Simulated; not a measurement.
## Run report: CsLi₂I₃, single-point calculation

CsLi₂I₃ (P1, 6 atoms in the cell), computed with DFT, PBE, plane waves, PAW, no spin polarisation.

The structure derives from a Materials Project entry.

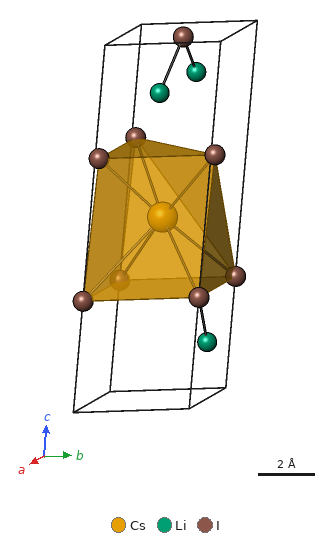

The structure as given in the input (polyhedral view of the cell of the calculation, seen slightly off an axis; polyhedra are completed across the faces of the cell).

The input
```yaml
crystal:
  lattice:
    - [3.4349692066, 0.3141045102, -0.5028179388]
    - [0.3141045102, 4.8478726779, 0.3095997291]
    - [-1.1891835313, 0.7322151235, 13.1306831174]
  atoms:
    - { symbol: Cs, position: [0.5354521069, 0.4867366759, 0.5007085437] }
    - { symbol: Li, position: [0.5099249261, -0.0416929478, 0.1539204162] }
    - { symbol: Li, position: [0.0045086005, 0.5114991157, 0.8651754144] }
    - { symbol: I, position: [-0.0362903389, -0.0087090922, 0.3011626606] }
    - { symbol: I, position: [-0.0411824538, 0.0221445149, 0.6888137023] }
    - { symbol: I, position: [0.5275871592, 0.5300217335, -0.0097807372] }
basis:
  ecutwfc: 420
kpoints:
  mp_grid: { grid: [6, 6, 2] }
hamiltonian:
  xc: pbe
scf:
  occupations: { method: fermi_dirac, width: 0.3 }
output:
  forces: true
  eigenvalues: true
  stress: true
```

Run as:
```bash
dft run input.yaml --threads 1 --pin off --max-ram 2560MiB --backend cpu --events-out ev --progress --plain --runs-dir out
```

Output
```
band count auto-derived: 45 (N_el = 66.0; filled up to band 33; 40 by the electrons, moments and atoms)
Engine: dft, aarch64-unknown-linux-gnu
Pseudopotentials: kind: paw
Pseudopotential: Cs, paw, valence charge 9, recommended cutoff 420 eV (normal), Cs.paw
Pseudopotential: Li, paw, valence charge 3, recommended cutoff 420 eV (normal), Li.paw
Pseudopotential: I, paw, valence charge 17, recommended cutoff 420 eV (normal), I.paw
Functional definition: PBE
  parameter kappa = 0.804
  parameter beta = 0.06672455060314922
  exchange = pbe_x(kappa = kappa, mu = beta*pi^2/3)
  correlation = pbe_c(beta = beta)
Crystal: 6 atoms, lattice volume = 213.452 Å³
Basis set: ecut = 420 eV, 4159 PW (Γ), exchange–correlation on 48×72×180 points (8 copies of the dense FFT grid, shifted against one another)
Bands: 45, of which v1, the nominal top of the filled ones, is band 33 counted from 1 (32 counted from 0)
Symmetry: 1 space group operations
Space group: P1 (ITA 1), of the structure as read, at distance tolerance 6.0e-5 Å
k-points: 40 of 72 (time reversal used)
Non-local potential: Cs, projectors of the file, l = 0: 3, l = 1: 2, l = 2: 2, l = 3: 2
Non-local potential: Li, projectors of the file, l = 0: 3, l = 1: 2, l = 2: 1
Non-local potential: I, projectors of the file, l = 0: 2, l = 1: 2, l = 2: 2, l = 3: 2
PAW form: soft (Blöchl's): semilocal exchange-correlation on the pseudo side does not see the compensation charge
PAW one-centre angular grid: Cs, 194 points (default); XC on 64 Gauss nodes
PAW one-centre angular grid: Li, 110 points (default); XC on 64 Gauss nodes
PAW one-centre angular grid: I, 590 points (default); XC on 64 Gauss nodes
Initial density: superposition of atomic densities (neutral atoms: chi_scale 0, normalization atom), corrected by the library's trained network
Initial wavefunctions: pseudopotential atomic-orbital guess
Functional: x = pbe(κ = 0.804, μ = 0.2195149727645171), c = pbe(β = 0.06672455060314922)
SCF iter   1: F=—  HF=-28623.363855 eV  |F-HF|=—  |Δ(HF+E_count)|=         —  Δρ=1.33e-3  dr2=2.41e-2  ethr=1.77e-3  ⟨swp⟩=13.3  Hψ=10242  notcnv=0
preconditioner: auto → Resta (q_TF=auto, 2.244 Å⁻¹)  ε∞=2.7  [insulator: Δε(μ)=1.237 eV  Ē_g=10.674 eV  σ=0.300 eV  W_gap=0.77  n_scr=42 (ndim 8)  ℏωp=13.9 eV  f_vac=0.120  D(μ)=0.20/eV (n_scr^D=0)  ε∞_Penn≈2.7]
SCF iter   2: F=—  HF=-28623.359277 eV  |F-HF|=—  |Δ(HF+E_count)|=   4.58e-3  Δρ=6.68e-4  dr2=3.03e-3  ethr=3.65e-5  ⟨swp⟩=1.9  Hψ=2549  notcnv=0
SCF iter   3: F=—  HF=-28623.358806 eV  |F-HF|=—  |Δ(HF+E_count)|=   4.72e-4  Δρ=2.89e-4  dr2=3.87e-4  ethr=4.59e-6  ⟨swp⟩=2.2  Hψ=2432  notcnv=0
SCF iter   4: F=—  HF=-28623.358840 eV  |F-HF|=—  |Δ(HF+E_count)|=   3.46e-5  Δρ=9.72e-5  dr2=3.50e-5  ethr=5.86e-7  ⟨swp⟩=2.0  Hψ=2446  notcnv=0
SCF iter   5: F=—  HF=-28623.358879 eV  |F-HF|=—  |Δ(HF+E_count)|=   3.90e-5  Δρ=2.76e-5  dr2=2.34e-6  ethr=5.30e-8  ⟨swp⟩=2.2  Hψ=2687  notcnv=0
SCF iter   6: F=—  HF=-28623.358882 eV  |F-HF|=—  |Δ(HF+E_count)|=   2.55e-6  Δρ=8.07e-6  dr2=2.17e-7  ethr=3.54e-9  ⟨swp⟩=2.0  Hψ=3216  notcnv=0
SCF iter   7: F=-28623.358882 eV  HF=-28623.358882 eV  |F-HF|=2.00e-8  |Δ(HF+E_count)|=   2.48e-7  Δρ=2.37e-6  dr2=2.36e-8  ethr=1.52e-10  ⟨swp⟩=10.6  Hψ=8487  notcnv=0
SCF 1 converged in 7 iterations: F = -28623.358882 eV  dr2 = 2.36e-8
  greatest PAW one-centre occupation: 1.000 electrons in one spin orbital (limit 2), on the Li atom at site 2 (counted from 0), in its partial waves of l = 0
SCF converged after 7 iterations
Free energy (F): -28623.358882 eV
Harris-Foulkes:  -28623.358882 eV  (|F-HF|=2.00e-8)
Internal energy: -28623.257614 eV  (E = F + TS)
E sigma→0 (E₀):  -28623.308248 eV
Entropy (-TS):   -0.101268 eV (-16.878 meV/atom)
Fermi energy:    6.431782 eV
--- Per-component energies (eV) ---
  E_band       = -1405.608758
  E_kinetic    = 762.676069
  E_local      = -7341.857423  (includes V_loc(G=0)·N_el)
  E_nonlocal   = -306.006461
  E_hartree    = 3662.171289
  E_xc         = -584.257849
  E_vxc        = -545.627489  (∫ρ·V_xc dr)
  E_paw        = -19559.602963  (= ΣΔE_a)
  E_vpaw       = -1299.136716  (= ΣTr[D̂ρ^β])
  E_aug_tail   = -0.000004  (compensation charges beyond the density's cutoff)
  E_ewald      = -5256.380272
  E_smearing   = -0.101268  (= −TS)
  E_closure    = -0.000000  (closes the sum)
  Σ components = -28623.358882   (vs F -28623.358882, Δ=0.00e0)
--- Forces (eV/Å), atoms counted from 1 ---
  atom   1  Cs    -0.38189575     0.72903712    -0.65652511
  atom   2  Li    -1.34997202    -0.28444162    -1.49180913
  atom   3  Li    -1.88087815    -0.24591668    -2.01394500
  atom   4  I      1.05617439     0.67153474     0.93744286
  atom   5  I      0.66615488    -1.18109082     1.18513307
  atom   6  I      1.89043695     0.31098041     2.03972923
  max |Σ_I F_I| component: 1.03e-4 eV/Å
--- Stress (GPa, compression-positive) ---
       15.338808       0.263479       4.022703
        0.263480       1.081143      -2.081187
        4.022706      -2.081187       4.284612
  P = ⅓ Tr σ = 6.9015 GPa (69.015 kbar)
--- Band table (eV; the first three rows and the last of 40) ---
  k-point 0: bands = ["-41.9338", "-41.3361", "-39.7418", "-39.7369", "-39.7234", "-39.7006", "-39.6949", "-39.6914", "-39.6898", "-39.6761", "-39.6382", "-39.6330", "-39.0468", "-39.0425", "-39.0006", "-38.9966", "-38.9872", "-17.2144", "-8.0570", "-7.9898", "-7.3145", "-3.9857", "-3.8906", "-2.7771", "1.2802", "1.6692", "2.2326", "2.3789", "2.8116", "3.3261", "4.6295", "4.8870", "5.7572", "6.8974", "7.6385", "8.1325", "8.4501", "8.6680", "9.3612", "10.1079", "10.5069", "10.9122", "11.3761", "11.7170", "12.1619"]
  k-point 1: bands = ["-41.9338", "-41.3361", "-39.7418", "-39.7369", "-39.7234", "-39.7006", "-39.6950", "-39.6914", "-39.6898", "-39.6761", "-39.6382", "-39.6330", "-39.0468", "-39.0425", "-39.0006", "-38.9966", "-38.9872", "-17.2144", "-8.0647", "-7.9805", "-7.3164", "-3.9854", "-3.8896", "-2.7771", "1.1316", "1.9221", "2.1670", "2.5771", "2.6919", "3.1502", "4.6302", "4.8879", "5.7587", "7.3199", "7.5250", "7.8303", "8.3512", "8.4680", "9.7883", "10.2773", "10.7865", "11.0507", "11.1159", "11.4756", "12.1098"]
  k-point 2: bands = ["-41.9338", "-41.3361", "-39.7418", "-39.7369", "-39.7234", "-39.7006", "-39.6949", "-39.6914", "-39.6898", "-39.6761", "-39.6382", "-39.6330", "-39.0468", "-39.0425", "-39.0006", "-38.9966", "-38.9872", "-17.2106", "-8.0448", "-7.9745", "-7.3086", "-4.0289", "-3.9245", "-2.7767", "1.2485", "1.6757", "2.0280", "2.3691", "2.6766", "3.1060", "4.6337", "4.8943", "5.7727", "7.3645", "8.0720", "8.1747", "8.6025", "8.9740", "9.4022", "9.9695", "10.6783", "11.0347", "11.3061", "11.8096", "12.1166"]
  k-point 39: bands = ["-41.9328", "-41.3376", "-39.7414", "-39.7374", "-39.7202", "-39.6994", "-39.6933", "-39.6897", "-39.6862", "-39.6778", "-39.6355", "-39.6292", "-39.0467", "-39.0424", "-39.0028", "-38.9962", "-38.9800", "-16.8311", "-7.2007", "-7.1397", "-6.5002", "-5.2791", "-3.7228", "-3.6003", "0.5336", "0.6745", "1.6417", "2.0345", "2.1706", "2.5726", "2.9137", "3.2298", "3.6535", "7.6046", "7.9272", "8.0135", "8.4611", "9.3051", "9.7270", "10.2519", "10.7660", "10.9702", "11.0556", "11.2983", "11.8019"]
```

Key numbers

| quantity | value |
| --- | --- |
| outcome | converged |
| space group (tolerance 0.01 Å) | P1 (1) |
| electrons treated | 66 |
| free energy | −28623.3589 eV |
| Fermi energy | 6.432 eV |
| gap on the k-point mesh | 1.08 eV |
| pressure | 6.90 GPa |
| largest force (length of the vector) | 2.798 eV/Å |
| hardware | 1 thread of Arm Neoverse V2, 24 GiB of memory available, shared host |
| wall time | 24 s |
| peak memory | 0.56 GiB |

Notes

Settings chosen away from the usual ones: scf.occupations.method set to fermi_dirac (from gaussian); scf.occupations.width set to 0.3 (from 0.05). These settings are looser than, or depart from, a standard set-up, so the numbers are not reference values for this system.
